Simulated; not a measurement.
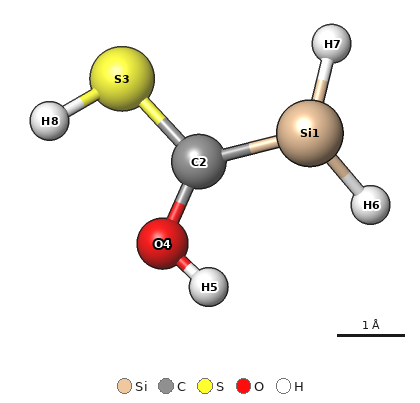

**Figure 1.** The input geometry (ball-and-stick view, seen on its broad side; atoms are numbered from 1 in the order of the input). Bond lengths as drawn: C–O 1.34 Å, C–S 1.73 Å, C–Si 1.79 Å, H–O 0.97 Å, H–S 1.35 Å and H–Si 1.49 Å.

**Single-point calculation of CH4OSSi**

CH4OSSi, computed with RKS B97M-V/def2-TZVPP.

The geometry comes from this level: PBE0-D4/def2-TZVP.

### The input
```yaml
crystal:
  periodic: [false, false, false]
  atoms:
    - {symbol: Si, position_ang: [0.485187, 1.331000, -0.496704]}
    - {symbol: C, position_ang: [-0.934102, 0.241673, -0.351881]}
    - {symbol: S, position_ang: [-2.531841, 0.831611, -0.652861]}
    - {symbol: O, position_ang: [-0.921622, -0.996631, 0.167596]}
    - {symbol: H, position_ang: [-0.007047, -1.282105, 0.288379]}
    - {symbol: H, position_ang: [1.630867, 0.494733, -0.964862]}
    - {symbol: H, position_ang: [0.130009, 2.412567, -1.451201]}
    - {symbol: H, position_ang: [-3.157150, 0.111784, 0.301948]}
basis:
  gaussian: {orbitals: def2-TZVPP}
hamiltonian: {xc: {name: B97M-V}}
```

Command:
```bash
dft run in.yaml --threads 8 --pin off --events-out ev --progress --plain --max-ram 19148MiB
```

### What the program printed
```
Functional definition: B97M-V
  name "B97M-V"
  cite "Mardirossian & Head-Gordon, J. Chem. Phys. 142, 074111 (2015) doi:10.1063/1.4907719"
  cite "Becke, J. Chem. Phys. 107, 8554 (1997) doi:10.1063/1.475007"
  cite "Vydrov & Van Voorhis, J. Chem. Phys. 133, 244103 (2010) doi:10.1063/1.3521275"
  # Of w^i u^j: cxij and so on, Table III.
  parameter cx00 = 1.000
  parameter cx01 = 1.308
  parameter cx02 = 1.901
  parameter cx10 = 0.416
  parameter cx11 = 3.070
  parameter css00 = 1.000
  parameter css02 = -1.855
  parameter css10 = -5.668
  parameter css32 = -20.497
  parameter css42 = -20.364
  parameter cos00 = 1.000
  parameter cos01 = 1.573
  parameter cos03 = -6.298
  parameter cos10 = 2.535
  parameter cos32 = -6.427
  parameter b = 6.0
  parameter c = 0.01
  gx(w, u) = cx00 + cx01*u + cx02*u^2 + (cx10 + cx11*u)*w
  gss(w, u) = css00 + css02*u^2 + css10*w + (css32*w^3 + css42*w^4)*u^2
  gos(w, u) = cos00 + cos01*u + cos03*u^3 + cos10*w + cos32*w^3*u^2
  exchange = spin_sum(e_x_unif_s*gx(b97_w, b97_u_x))
  correlation = spin_sum(e_c_pw_mod_same_spin*gss(b97_w, b97_u_same))
      + integral(e_c_pw_mod_opposite_spin*gos(b97_w_opposite, b97_u_opposite)) + vv10(b, c)
1139 factors; their error is unknown
mean field evaluation 1: about -21849.5585 eV, gradient 5.7e1 eV
mean field evaluation 2: about -21818.5921 eV, gradient 1.2e2 eV
mean field evaluation 4: about -21856.5689 eV, gradient 1.2e1 eV
mean field evaluation 8: about -21856.8663 eV, gradient 1.4e-1 eV
mean field evaluation 16: about -21856.8470 eV, gradient 1.5e-3 eV
mean field -21856.84698455 eV, -803.2243115792 hartree, gradient 3.5e-5 eV, S^2 0.000000; 0 other end points of the search recorded, 0 dependent functions left out
reference -21856.84704043 eV, -803.2243136329 hartree; 24, 24 occupied and 178, 178 virtual orbitals, 1139 factors
Total energy: -21856.84704043 eV, -803.2243136329 hartree
```

### Summary

| quantity | value |
| --- | --- |
| outcome | converged |
| total energy | −21856.8470 eV |
| SCF solution under orbital rotations | stable |
| hardware | 8 threads of AMD EPYC, 31 GiB of memory available, shared host |
| wall time | 1 s (CPU time 6.5 s) |
| peak memory | 0.54 GiB |
